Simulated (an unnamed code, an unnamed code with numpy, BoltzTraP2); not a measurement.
# Band extrema and thermoelectric coefficients of Zn2SeS, part 3 of 4

Wanted: the gap, valleys, effective masses and constant-relaxation-time transport of Zn2SeS.

unnamed code; DFT PBEsol+D4, scalar-relativistic, plane waves, PAW.

So far, gap on the ground-state mesh (eV): step 2 (a first look on a coarse mesh) 1.37; step 3 (relaxation) 1.49; step 4 (tighter thresholds) 1.49; step 6 (curvature at the band edges) 1.49.

## (7) Transport from the interpolated bands

Boltzmann transport with one relaxation time: doping only moves the chemical potential, and τ drops out of the Seebeck and Hall coefficients.

This step: DFT PBEsol+D4, scalar-relativistic, plane waves, PAW (unnamed code with numpy post-processing).

Numbers from this step:

- hole density-of-states mass at 300 K: 1.3 m_e, all valleys
- electron density-of-states mass at 300 K: 0.139 m_e, all valleys; rough where light
- gap used: 1.492 eV

Rigid bands, constant relaxation time; rows that the mesh does not resolve are left out; y agrees with x. Transport, by row, the first 40 of 46 rows:

```
T (K)  doping (cm^-3, + holes)  mu - E_VBM (eV)  S x (uV/K)  S z (uV/K)  sigma/tau x (1/(Ω m s))  sigma/tau z (1/(Ω m s))  kappa_e/tau x (W/(m K s))  kappa_e/tau z (W/(m K s))  S² sigma/tau x (W/(m K² s))  S² sigma/tau z (W/(m K² s))  R_H, B along z (cm³/C)  Lorenz number (1e-8 V²/K²)  conductivity mass (m_e)  minority/majority carriers  mean S with tau ~ 1/DOS (uV/K)
  300                 -1.00e21            2.675       -20.9       -18.6                  6.34e19                  4.59e19                    4.91e14                    3.67e14                      2.77e10                      1.59e10                -0.00547                         2.6                    0.489                    4.20e-47                            31.6
  300                 -3.00e20            2.231       -15.2       -12.8                  2.75e19                  2.46e19                    2.00e14                    1.80e14                       6.35e9                       4.03e9                 -0.0202                        2.43                    0.319                    4.00e-39                             1.1
  300                 -1.00e20            1.923       -24.7       -24.5                  1.23e19                  1.18e19                    8.91e13                    8.53e13                       7.53e9                       7.11e9                 -0.0621                        2.41                    0.232                    1.90e-33                              -6
  300                 -3.00e19            1.712         -48       -47.6                  4.61e18                  4.46e18                    3.24e13                    3.14e13                      1.06e10                      1.01e10                  -0.209                        2.35                    0.185                    2.20e-29                           -20.7
  300                 -1.00e19            1.602       -88.6       -88.5                  1.75e18                  1.70e18                    1.14e13                    1.11e13                      1.37e10                      1.33e10                  -0.626                        2.18                    0.163                    4.50e-27                           -51.6
  300                 -3.00e18            1.533      -159.9      -160.3                  5.61e17                  5.44e17                    3.37e12                    3.25e12                      1.43e10                      1.40e10                   -2.09                           2                    0.152                    2.20e-25                          -112.7
  300                 -1.00e18            1.492      -242.3      -243.4                  1.92e17                  1.86e17                    1.10e12                    1.05e12                      1.13e10                      1.10e10                   -6.27                         1.9                    0.148                    3.20e-24                            -192
  300                 -1.00e17            1.427      -434.6      -436.1                  1.95e16                  1.88e16                    1.08e11                    1.03e11                       3.68e9                       3.56e9                   -62.6                        1.84                    0.146                    4.00e-22                          -382.6
  300                  1.00e17           0.1529       737.6       733.1                  6.14e15                  1.55e15                    3.41e10                     8.73e9                       3.34e9                       8.33e8                      94                        1.85                    0.611                    4.10e-22                             681
  300                  1.00e18           0.0932       539.3       534.9                  6.14e16                  1.55e16                    3.41e11                    8.73e10                      1.79e10                       4.43e9                    9.38                        1.85                    0.611                    4.10e-24                           482.9
  300                  3.00e18           0.0643       445.1       440.6                  1.84e17                  4.64e16                    1.02e12                    2.62e11                      3.65e10                       9.02e9                    3.11                        1.86                    0.611                    4.40e-25                           389.1
  300                  1.00e19           0.0317       342.8       338.4                  6.14e17                  1.54e17                    3.42e12                    8.78e11                      7.22e10                      1.77e10                   0.918                        1.86                    0.611                    3.80e-26                           288.3
  300                  3.00e19         -9.00e-4       251.9       247.9                  1.84e18                  4.61e17                    1.04e13                    2.67e12                      1.17e11                      2.83e10                   0.293                        1.88                    0.611                    3.60e-27                           201.2
  300                  1.00e20           -0.046       158.9       157.1                  6.13e18                  1.50e18                    3.56e13                    9.24e12                      1.55e11                      3.71e10                  0.0787                        1.95                    0.614                    1.90e-28                           116.3
  300                  3.00e20          -0.1094        88.3        93.3                  1.76e19                  4.27e18                    1.12e14                    2.98e13                      1.37e11                      3.72e10                  0.0224                        2.14                    0.644                    5.40e-30                            51.3
  300                  1.00e21          -0.2268        46.4        64.2                  4.77e19                  1.38e19                    3.39e14                    1.03e14                      1.02e11                      5.69e10                   0.006                        2.39                    0.775                    1.70e-32                              13
  600                 -3.00e20            2.224       -30.6       -25.8                  2.72e19                  2.44e19                    3.96e14                    3.50e14                      2.55e10                      1.63e10                 -0.0203                        2.42                    0.322                    8.20e-20                             1.5
  600                 -1.00e20            1.914       -49.8       -48.5                  1.21e19                  1.16e19                    1.70e14                    1.60e14                      3.01e10                      2.72e10                 -0.0624                        2.33                    0.236                    1.00e-16                           -14.2
  600                 -3.00e19            1.698         -93       -92.4                  4.46e18                  4.31e18                    5.81e13                    5.59e13                      3.85e10                      3.68e10                   -0.21                        2.17                    0.192                    2.20e-14                             -47
  600                 -1.00e19            1.579        -156      -155.6                  1.65e18                  1.60e18                    1.98e13                    1.91e13                      4.01e10                      3.86e10                  -0.631                           2                    0.173                    6.50e-13                            -103
  600                 -3.00e18             1.49      -244.9      -244.8                  5.18e17                  5.02e17                    5.90e12                    5.68e12                      3.11e10                      3.01e10                    -2.1                        1.89                    0.165                    1.20e-11                          -187.6
  600                 -1.00e18            1.425      -334.7      -334.8                  1.75e17                  1.70e17                    1.96e12                    1.88e12                      1.96e10                      1.90e10                   -6.32                        1.85                    0.162                    1.30e-10                            -276
  600                 -1.00e17            1.302      -530.9        -531                  1.77e16                  1.71e16                    1.95e11                    1.88e11                       4.98e9                       4.82e9                   -63.2                        1.84                    0.161                     1.40e-8                          -471.5
  600                  1.00e17           0.3663       828.6       840.7                  5.72e15                  1.46e15                    6.11e10                    1.96e10                       3.93e9                       1.04e9                    76.6                        1.83                    0.655                     1.40e-8                           770.5
  600                  1.00e18           0.2471       630.2       642.3                  5.72e16                  1.46e16                    6.11e11                    1.96e11                      2.27e10                       6.04e9                    7.66                        1.83                    0.655                    1.40e-10                           572.2
  600                  3.00e18           0.1901       535.7       547.9                  1.72e17                  4.39e16                    1.83e12                    5.89e11                      4.92e10                      1.32e10                    2.55                        1.83                    0.655                    1.50e-11                           477.7
  600                  1.00e19           0.1269       432.4       444.8                  5.71e17                  1.46e17                    6.12e12                    1.97e12                      1.07e11                      2.89e10                   0.761                        1.84                    0.656                    1.40e-12                           374.7
  600                  3.00e19           0.0674         339       352.2                  1.71e18                  4.38e17                    1.84e13                    5.94e12                      1.96e11                      5.43e10                   0.251                        1.85                    0.659                    1.40e-13                           281.9
  600                  1.00e20          -0.0038       239.8       255.3                  5.60e18                  1.44e18                    6.20e13                    2.01e13                      3.22e11                      9.42e10                  0.0724                         1.9                    0.668                    1.10e-14                           184.2
  600                  3.00e20          -0.0843       157.5       178.8                  1.60e19                  4.26e18                    1.89e14                    6.23e13                      3.97e11                      1.36e11                  0.0225                        2.02                    0.699                    7.60e-16                           103.8
  600                  1.00e21           -0.212        90.3       119.6                  4.58e19                  1.43e19                    5.95e14                    2.10e14                      3.73e11                      2.05e11                 0.00636                         2.2                    0.798                    1.90e-17                            45.7
  900                 -3.00e20            2.212       -47.4       -40.1                  2.69e19                  2.39e19                    5.95e14                    5.15e14                      6.03e10                      3.86e10                 -0.0205                        2.44                    0.327                    3.30e-13                             1.2
  900                 -1.00e20            1.899       -74.7       -71.8                  1.18e19                  1.12e19                    2.40e14                    2.21e14                      6.57e10                      5.78e10                  -0.063                        2.24                    0.243                    5.60e-11                           -24.5
  900                 -3.00e19            1.675      -131.9      -130.7                  4.26e18                  4.10e18                    7.89e13                    7.47e13                      7.41e10                      7.01e10                  -0.212                        2.05                    0.201                     3.40e-9                           -74.5
  900                 -1.00e19             1.54      -205.9        -205                  1.54e18                  1.49e18                    2.68e13                    2.55e13                      6.52e10                      6.25e10                  -0.637                        1.93                    0.185                     5.80e-8                          -144.3
  900                 -3.00e18            1.426      -300.7        -300                  4.78e17                  4.62e17                    8.06e12                    7.68e12                      4.33e10                      4.16e10                   -2.12                        1.86                    0.179                     8.30e-7                          -237.2
  900                 -1.00e18            1.335      -392.7        -392                  1.61e17                  1.56e17                    2.69e12                    2.56e12                      2.48e10                      2.40e10                   -6.37                        1.84                    0.177                     8.10e-6                          -328.5
  900                 -1.00e17            1.154      -589.2        -589                  1.62e16                  1.57e16                    2.86e11                    2.61e11                       5.63e9                       5.44e9                   -63.6                        1.92                    0.176                     8.40e-4                          -525.2
  900                  1.00e17           0.6046       880.4       896.8                  5.19e15                  1.48e15                    1.36e11                    8.45e10                       4.02e9                       1.19e9                      71                        3.34                    0.713                     8.40e-4                           627.9
  900                  1.00e18            0.426       687.5       717.2                  5.17e16                  1.46e16                    8.30e11                    3.21e11                      2.45e10                       7.52e9                    7.19                        1.86                    0.716                     8.40e-6                           624.3
```

Mean of the diagonal. Table of Seebeck coefficient by p-type doping:

```
p-type doping (cm^-3)  300 K (μV/K)  600 K (μV/K)  900 K (μV/K)
               1.0e17           736           833           886
               1.0e18           538           634           697
               3.0e18           444           540           603
               1.0e19           341           436           500
               3.0e19           251           343           406
               1.0e20           158           245           305
               3.0e20            90           165           219
               1.0e21          52.3           100           140
```

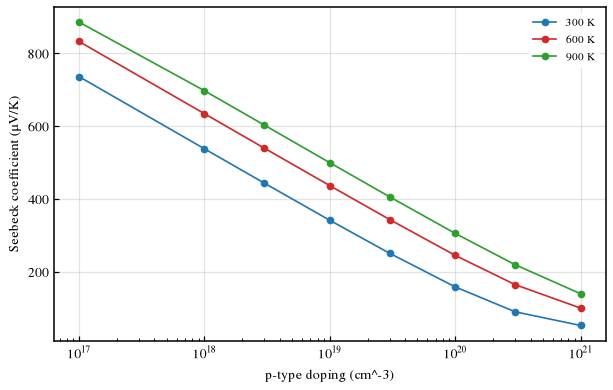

Seebeck coefficient against p-type doping.

Table of density of states by energy, zero at the valence-band maximum; read off at these points:

```
energy (eV)  density of states (states/eV/cell)
      -1.50                                3.30
      -1.25                                3.20
      -1.00                                2.14
      -0.75                                1.48
      -0.50                                1.16
      -0.25                               0.771
       0.00                                0.02
       0.25                                   0
       0.50                                   0
       0.75                                   0
       1.00                                   0
       1.25                                   0
       1.50                               0.002
       1.75                              0.0200
       2.00                                0.04
       2.25                               0.078
       2.50                               0.132
       2.75                               0.433
```

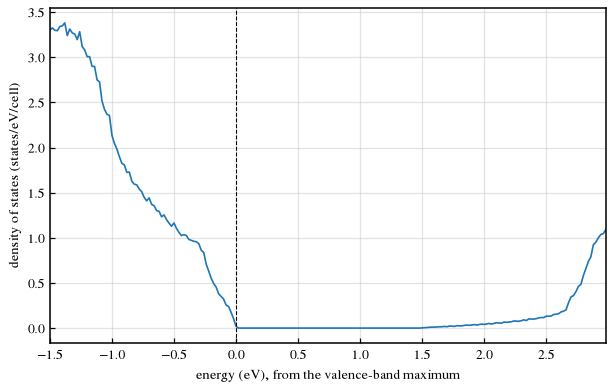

Density of states, plotted against energy.

Settings: bands on 18×18×18 points, 3245 star functions (5 a point), sums on 120×120×120; no shift of the gap.

The thermal density-of-states mass of electrons, 0.14 mₑ, agrees with 0.13 mₑ from the curvature and the valley count.

Measured cost of this study's runs, whether or not they are used above (unnamed code, PBEsol+D4, Zn2SeS, 4 atoms, cutoff 420 eV), all on 2 threads of Intel Xeon Platinum 8488C (Sapphire Rapids), shared host:

| run | k-mesh | dense mesh | runs | wall time |
| --- | --- | --- | --- | --- |
| SCF | 6×6×6 | – | 1 | 2.6 s |
| cell relaxation | 9×9×9 | – | 2 | 20 to 36 s each |
| SCF, dense-mesh levels and bands, from a saved state | 9×9×9 | 18×18×18 | 1 | 38 s |
| SCF and states at listed k-points, from a saved state | 9×9×9 | – | 1 | 12 s |

(Part 3 of 4 ends here.)

[Launcher and loader lines and one remark on files are left out of these logs.]

[Logs are printed without paths, hosts, clocks, repeated set-up lines and the standing remarks that a program may print on its own settings, such as how far it seeks lower states.]

[Hosts, paths, dates, database ids (printed as entryN), source tags and the programs' standing remarks are cut or masked in the printed files.]
